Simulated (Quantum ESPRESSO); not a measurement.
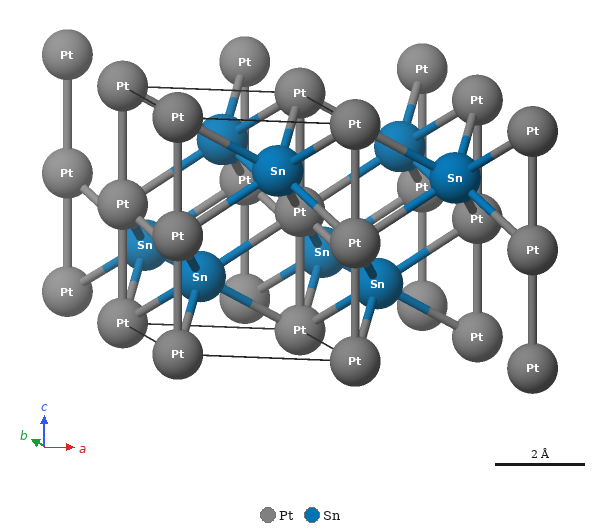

The input geometry (ball-and-stick view of the cell of the calculation, repeated 2 × 2 × 1, seen slightly off an axis). An atom can appear more than once, as a periodic image.

## Band-structure run, with input and output: SnPt (part 1 of 2)

SnPt (P6₃/mmc, 4 atoms in the cell), computed with Kohn-Sham DFT of a periodic cell, PBEsol, GBRV 1.5 PBEsol, no spin polarisation (Quantum ESPRESSO 7.5).

The structure derives from an entry of the Crystallography Open Database.

## Log
```
This program is part of the open-source Quantum ESPRESSO suite
     for quantum simulation of materials; please cite
         "P. Giannozzi et al., J. Phys.:Condens. Matter 21 395502 (2009);
         "P. Giannozzi et al., J. Phys.:Condens. Matter 29 465901 (2017);
         "P. Giannozzi et al., J. Chem. Phys. 152 154105 (2020);
          URL
     in publications or presentations arising from this work. More details at

     Message from routine setup:
     using ibrav=0 with symmetry is DISCOURAGED, use correct ibrav instead

     K-points division:     npool     =       2
     Subspace diagonalization in iterative solution of the eigenvalue problem:
     a serial algorithm will be used

     G-vector sticks info
     --------------------
     sticks:   dense  smooth     PW     G-vecs:    dense   smooth      PW
     Sum        2245    1135    313               114617    40535    6197

     Using Slab Decomposition

     bravais-lattice index     =            0
     lattice parameter (alat)  =       8.0000  a.u.
     unit-cell volume          =     534.8479 (a.u.)^3
     number of atoms/cell      =            4
     number of atomic types    =            2
     number of electrons       =        60.00
     number of Kohn-Sham states=           40
     kinetic-energy cutoff     =      68.0000  Ry
     charge density cutoff     =     544.0000  Ry
     scf convergence threshold =      8.0E-10
     mixing beta               =       0.5000
     number of iterations used =            8  plain     mixing
     Exchange-correlation= SLA  PW   PSX  PSC
                           (   1   4  10   8   0   0   0)

     celldm(1)=   8.000000  celldm(2)=   0.000000  celldm(3)=   0.000000
     celldm(4)=   0.000000  celldm(5)=   0.000000  celldm(6)=   0.000000

     crystal axes: (cart. coord. in units of alat)
               a(1) = (   0.968815   0.000000   0.000000 )
               a(2) = (  -0.484408   0.839019   0.000000 )
               a(3) = (   0.000000   0.000000   1.285132 )

     reciprocal axes: (cart. coord. in units 2 pi/alat)
               b(1) = (  1.032188  0.595934 -0.000000 )
               b(2) = (  0.000000  1.191869  0.000000 )
               b(3) = (  0.000000 -0.000000  0.778130 )

     PseudoPot. # 1 for Pt read from file:
     pt_pbesol_v1.4.uspp.F.UPF
     Pseudo is Ultrasoft + core correction, Zval = 16.0
     Generated by new atomic code, or converted to UPF format
     Using radial grid of  985 points,  6 beta functions with:
                l(1) =   0
                l(2) =   0
                l(3) =   1
                l(4) =   1
                l(5) =   2
                l(6) =   2
     Q(r) pseudized with  8 coefficients,  rinner =    1.300   1.300   1.300
                                                       1.300   1.300

     PseudoPot. # 2 for Sn read from file:
     sn_pbesol_v1.4.uspp.F.UPF
     Pseudo is Ultrasoft + core correction, Zval = 14.0
     Generated by new atomic code, or converted to UPF format
     Using radial grid of  891 points,  6 beta functions with:
                l(1) =   0
                l(2) =   0
                l(3) =   1
                l(4) =   1
                l(5) =   2
                l(6) =   2
     Q(r) pseudized with  8 coefficients,  rinner =    1.350   1.350   1.350
                                                       1.350   1.350

     atomic species   valence    mass     pseudopotential
     Pt               16.00   195.08400     Pt( 1.00)
     Sn               14.00   118.71000     Sn( 1.00)

     24 Sym. Ops., with inversion, found (12 have fractional translation)

   Cartesian axes

     site n.     atom                  positions (alat units)
         1        Pt     tau(   1) = (   0.0000000   0.0000000   0.6425659  )
         2        Pt     tau(   2) = (   0.0000000   0.0000000   0.0000000  )
         3        Sn     tau(   3) = (   0.4844077   0.2796729   0.9638489  )
         4        Sn     tau(   4) = (  -0.0000000   0.5593458   0.3212830  )

     number of k points=    30  Fermi-Dirac smearing, width (Ry)=  0.0037
                       cart. coord. in units 2pi/alat
        k(    1) = (   0.0000000   0.0000000   0.0000000), wk =   0.0062500
        k(    2) = (   0.0000000   0.0000000   0.1556261), wk =   0.0125000
        k(    3) = (   0.0000000   0.0000000   0.3112521), wk =   0.0125000
        k(    4) = (   0.0000000   0.1489836   0.0000000), wk =   0.0375000
        k(    5) = (   0.0000000   0.1489836   0.1556261), wk =   0.0750000
        k(    6) = (   0.0000000   0.1489836   0.3112521), wk =   0.0750000
        k(    7) = (   0.0000000   0.2979671   0.0000000), wk =   0.0375000
        k(    8) = (   0.0000000   0.2979671   0.1556261), wk =   0.0750000
        k(    9) = (   0.0000000   0.2979671   0.3112521), wk =   0.0750000
        k(   10) = (   0.0000000   0.4469507   0.0000000), wk =   0.0375000
        k(   11) = (   0.0000000   0.4469507   0.1556261), wk =   0.0750000
        k(   12) = (   0.0000000   0.4469507   0.3112521), wk =   0.0750000
        k(   13) = (   0.0000000  -0.5959343   0.0000000), wk =   0.0187500
        k(   14) = (   0.0000000  -0.5959343   0.1556261), wk =   0.0375000
        k(   15) = (   0.0000000  -0.5959343   0.3112521), wk =   0.0375000
        k(   16) = (   0.1290236   0.2234754   0.0000000), wk =   0.0375000
        k(   17) = (   0.1290236   0.2234754   0.1556261), wk =   0.0750000
        k(   18) = (   0.1290236   0.2234754   0.3112521), wk =   0.0750000
        k(   19) = (   0.1290236   0.3724589   0.0000000), wk =   0.0750000
        k(   20) = (   0.1290236   0.3724589   0.1556261), wk =   0.1500000
        k(   21) = (   0.1290236   0.3724589   0.3112521), wk =   0.1500000
        k(   22) = (   0.1290236   0.5214425   0.0000000), wk =   0.0750000
        k(   23) = (   0.1290236   0.5214425   0.1556261), wk =   0.1500000
        k(   24) = (   0.1290236   0.5214425   0.3112521), wk =   0.1500000
        k(   25) = (   0.2580471   0.4469507   0.0000000), wk =   0.0375000
        k(   26) = (   0.2580471   0.4469507   0.1556261), wk =   0.0750000
        k(   27) = (   0.2580471   0.4469507   0.3112521), wk =   0.0750000
        k(   28) = (   0.2580471   0.5959343   0.0000000), wk =   0.0375000
        k(   29) = (   0.2580471   0.5959343   0.1556261), wk =   0.0750000
        k(   30) = (   0.2580471   0.5959343   0.3112521), wk =   0.0750000

     Dense  grid:   114617 G-vectors     FFT dimensions: (  60,  60,  80)

     Smooth grid:    40535 G-vectors     FFT dimensions: (  45,  45,  54)

     Initial potential from superposition of free atoms

     starting charge      56.9999, renormalised to      60.0000

     negative rho (up, down):  3.841E-01 0.000E+00
     Starting wfcs are   42 randomized atomic wfcs

     Self-consistent Calculation

     iteration #  1     ecut=    68.00 Ry     beta= 0.50
     Davidson diagonalization with overlap
     ethr =  1.00E-02,  avg # of iterations =  6.3

     negative rho (up, down):  3.427E-01 0.000E+00

     total energy              =    -736.65943309 Ry
     estimated scf accuracy    <       6.74333973 Ry

     iteration #  2     ecut=    68.00 Ry     beta= 0.50
     Davidson diagonalization with overlap
     ethr =  1.00E-02,  avg # of iterations =  2.0

     negative rho (up, down):  3.513E-01 0.000E+00

     total energy              =    -738.57472677 Ry
     estimated scf accuracy    <       3.21112897 Ry

     iteration #  3     ecut=    68.00 Ry     beta= 0.50
     Davidson diagonalization with overlap
     ethr =  5.35E-03,  avg # of iterations =  2.0

     negative rho (up, down):  3.470E-01 0.000E+00

     total energy              =    -739.11180689 Ry
     estimated scf accuracy    <       0.02262115 Ry

     iteration #  4     ecut=    68.00 Ry     beta= 0.50
     Davidson diagonalization with overlap
     ethr =  3.77E-05,  avg # of iterations =  5.7

     negative rho (up, down):  3.456E-01 0.000E+00

     total energy              =    -739.12110437 Ry
     estimated scf accuracy    <       0.00473815 Ry

     iteration #  5     ecut=    68.00 Ry     beta= 0.50
     Davidson diagonalization with overlap
     ethr =  7.90E-06,  avg # of iterations =  4.1

     negative rho (up, down):  3.457E-01 0.000E+00

     total energy              =    -739.12219453 Ry
     estimated scf accuracy    <       0.00092110 Ry

     iteration #  6     ecut=    68.00 Ry     beta= 0.50
     Davidson diagonalization with overlap
     ethr =  1.54E-06,  avg # of iterations =  2.7

     negative rho (up, down):  3.457E-01 0.000E+00

     total energy              =    -739.12245180 Ry
     estimated scf accuracy    <       0.00007047 Ry

     iteration #  7     ecut=    68.00 Ry     beta= 0.50
     Davidson diagonalization with overlap
     ethr =  1.17E-07,  avg # of iterations =  2.2

     negative rho (up, down):  3.457E-01 0.000E+00

     total energy              =    -739.12245747 Ry
     estimated scf accuracy    <       0.00001646 Ry

     iteration #  8     ecut=    68.00 Ry     beta= 0.50
     Davidson diagonalization with overlap
     ethr =  2.74E-08,  avg # of iterations =  2.1

     negative rho (up, down):  3.458E-01 0.000E+00

     total energy              =    -739.12246115 Ry
     estimated scf accuracy    <       0.00000004 Ry

     iteration #  9     ecut=    68.00 Ry     beta= 0.50
     Davidson diagonalization with overlap
     ethr =  6.14E-11,  avg # of iterations =  6.5

     negative rho (up, down):  3.457E-01 0.000E+00

     total energy              =    -739.12246131 Ry
     estimated scf accuracy    <          6.4E-09 Ry

     iteration # 10     ecut=    68.00 Ry     beta= 0.50
     Davidson diagonalization with overlap
     ethr =  1.07E-11,  avg # of iterations =  2.0

     negative rho (up, down):  3.458E-01 0.000E+00

     total energy              =    -739.12246131 Ry
     estimated scf accuracy    <          1.0E-09 Ry

     iteration # 11     ecut=    68.00 Ry     beta= 0.50
     Davidson diagonalization with overlap
     ethr =  1.71E-12,  avg # of iterations =  2.0

     negative rho (up, down):  3.458E-01 0.000E+00

     End of self-consistent calculation

          k = 0.0000 0.0000 0.0000 (  5037 PWs)   bands (ev):

   -37.2155 -36.9546 -36.9546 -36.9243 -36.9243 -36.9036  -5.4992  -5.4992
    -5.4457  -5.4457  -5.4400  -5.4264  -5.4264  -5.4221  -5.3999  -5.3999
     4.5426   9.5383   9.7858  10.2686  10.6150  10.6150  11.8195  11.8195
    12.7601  12.7601  14.0745  14.0745  17.2574  17.7986  17.7986  19.7965
    20.8313  21.3605  21.3605  21.9243  22.7161  22.7161  25.0247  25.0247

          k = 0.0000 0.0000 0.1556 (  5061 PWs)   bands (ev):

   -37.1862 -36.9517 -36.9517 -36.9339 -36.9272 -36.9272  -5.4921  -5.4921
    -5.4474  -5.4474  -5.4380  -5.4261  -5.4261  -5.4235  -5.4060  -5.4060
     4.7792   7.9892  10.5607  10.7892  10.7892  11.2996  11.9540  11.9540
    12.5345  12.5345  13.6572  13.6572  16.6475  18.3834  18.3834  19.6619
    20.3750  21.2035  21.2035  22.4606  22.8139  22.8139  24.4980  24.4996

          k = 0.0000 0.0000 0.3113 (  5073 PWs)   bands (ev):

   -37.1090 -37.0127 -36.9441 -36.9441 -36.9348 -36.9348  -5.4740  -5.4740
    -5.4558  -5.4558  -5.4329  -5.4274  -5.4243  -5.4243  -5.4179  -5.4179
     5.4687   6.5607  11.2770  11.2770  11.3294  11.9490  11.9490  11.9947
    12.3400  12.3400  12.9357  12.9357  16.4673  17.8538  19.5563  19.5563
    20.6208  20.6208  21.5485  22.8583  23.0951  23.0951  23.3461  23.6424

          k = 0.0000 0.1490 0.0000 (  5039 PWs)   bands (ev):

   -37.2154 -36.9550 -36.9547 -36.9246 -36.9244 -36.9036  -5.4974  -5.4930
    -5.4523  -5.4409  -5.4370  -5.4279  -5.4239  -5.4135  -5.4087  -5.4009
     4.7535   9.0609  10.0296  10.2470  10.6541  11.2145  11.7179  11.8242
    12.6260  12.8164  14.0467  14.0771  16.4243  17.1502  17.2966  19.3859
    20.8654  21.3555  21.4958  22.4463  23.3845  23.5826  23.8990  24.3957

          k = 0.0000 0.1490 0.1556 (  5063 PWs)   bands (ev):

   -37.1861 -36.9521 -36.9518 -36.9339 -36.9275 -36.9273  -5.4907  -5.4883
    -5.4537  -5.4432  -5.4350  -5.4288  -5.4239  -5.4154  -5.4109  -5.4057
     4.9875   8.0442  10.4570  10.5447  10.8265  11.7656  11.9248  11.9337
    12.4073  12.6211  13.6060  13.6450  16.6068  17.0447  17.8738  19.3249
    20.2268  21.0245  21.5485  22.4714  22.5438  23.6451  24.4058  24.4075

          k = 0.0000 0.1490 0.3113 (  5065 PWs)   bands (ev):

   -37.1090 -37.0127 -36.9445 -36.9442 -36.9351 -36.9349  -5.4761  -5.4733
    -5.4618  -5.4541  -5.4307  -5.4289  -5.4215  -5.4181  -5.4156  -5.4150
     5.6654   6.7229  10.9978  11.3063  11.3433  11.6471  11.9203  12.1680
    12.3437  12.4281  12.8988  12.9382  16.6758  17.6786  18.5835  19.0172
    19.4228  20.1629  21.5130  22.0757  23.0092  23.8830  24.0353  24.2175

          k = 0.0000 0.2980 0.0000 (  5062 PWs)   bands (ev):

   -37.2152 -36.9560 -36.9549 -36.9254 -36.9247 -36.9036  -5.4929  -5.4830
    -5.4608  -5.4417  -5.4294  -5.4247  -5.4179  -5.4137  -5.4055  -5.4034
     5.3677   8.4512  10.1280  10.6902  10.7028  11.2676  11.9650  12.3160
    12.3734  12.9576  13.9882  14.0846  14.4525  16.1995  16.7029  18.5748
    20.0078  21.1065  21.7617  22.5801  23.1801  23.3365  23.9933  25.2062

          k = 0.0000 0.2980 0.1556 (  5062 PWs)   bands (ev):

   -37.1860 -36.9531 -36.9520 -36.9339 -36.9283 -36.9276  -5.4871  -5.4829
    -5.4612  -5.4436  -5.4342  -5.4194  -5.4187  -5.4165  -5.4053  -5.4039
     5.5918   8.0666  10.4187  10.4680  10.8605  11.3457  12.0281  12.2326
    12.7108  12.8048  13.4490  13.6000  15.0158  16.7529  16.8389  17.7421
    20.4201  20.7832  21.0204  21.6912  23.9927  24.2710  25.0697  25.3968

          k = 0.0000 0.2980 0.3113 (  5064 PWs)   bands (ev):

   -37.1089 -37.0126 -36.9454 -36.9445 -36.9359 -36.9351  -5.4792  -5.4714
    -5.4700  -5.4511  -5.4359  -5.4247  -5.4140  -5.4117  -5.4077  -5.4067
     6.2249   7.1454  10.5945  10.9663  11.3351  11.3977  11.9225  12.3205
    12.3844  12.6244  12.8281  12.9670  15.7149  16.6084  17.7862  18.0376
    19.3816  19.4511  21.0472  21.7186  24.4837  25.2397  25.2891  25.6689

          k = 0.0000 0.4470 0.0000 (  5078 PWs)   bands (ev):

   -37.2150 -36.9570 -36.9551 -36.9261 -36.9250 -36.9036  -5.4882  -5.4878
    -5.4733  -5.4335  -5.4253  -5.4177  -5.4118  -5.4062  -5.4046  -5.4017
     6.2950   8.0218   9.6277  10.6460  10.8461  11.3741  12.3669  12.5881
    12.9186  13.1070  13.6159  13.9377  14.0950  15.0900  15.5526  17.6075
    18.9707  21.0561  22.2753  22.3279  22.5263  22.8746  25.9895  26.8131

          k = 0.0000 0.4470 0.1556 (  5074 PWs)   bands (ev):

   -37.1858 -36.9540 -36.9522 -36.9339 -36.9290 -36.9278  -5.4882  -5.4832
    -5.4657  -5.4452  -5.4280  -5.4202  -5.4127  -5.4089  -5.4002  -5.3974
     6.4954   7.9460   9.8301  10.8171  10.8593  11.0247  12.3794  12.4511
    12.9500  13.0303  13.3406  13.4988  14.0430  15.3226  15.9208  17.5370
    19.7259  20.4755  20.8581  21.5958  24.5448  24.7034  26.0035  26.9681

          k = 0.0000 0.4470 0.3113 (  5044 PWs)   bands (ev):

   -37.1088 -37.0125 -36.9463 -36.9447 -36.9368 -36.9354  -5.4825  -5.4692
    -5.4678  -5.4490  -5.4459  -5.4274  -5.4059  -5.4045  -5.4001  -5.3967
     7.0155   7.6060  10.1743  10.4155  11.3049  11.4276  11.9988  12.3445
    12.6249  12.8152  12.8291  13.0514  14.1856  14.7002  17.2344  18.5848
    18.7476  19.8044  20.9662  21.8562  24.8079  25.9295  26.5755  27.5089

          k = 0.0000-0.5959 0.0000 (  5112 PWs)   bands (ev):
```

Run time: the PBEsol band structure behind this (4 atoms in its input) took 3.9 min of wall time on 2 MPI ranks of Arm Neoverse V2. The host was shared, so the time is rough.
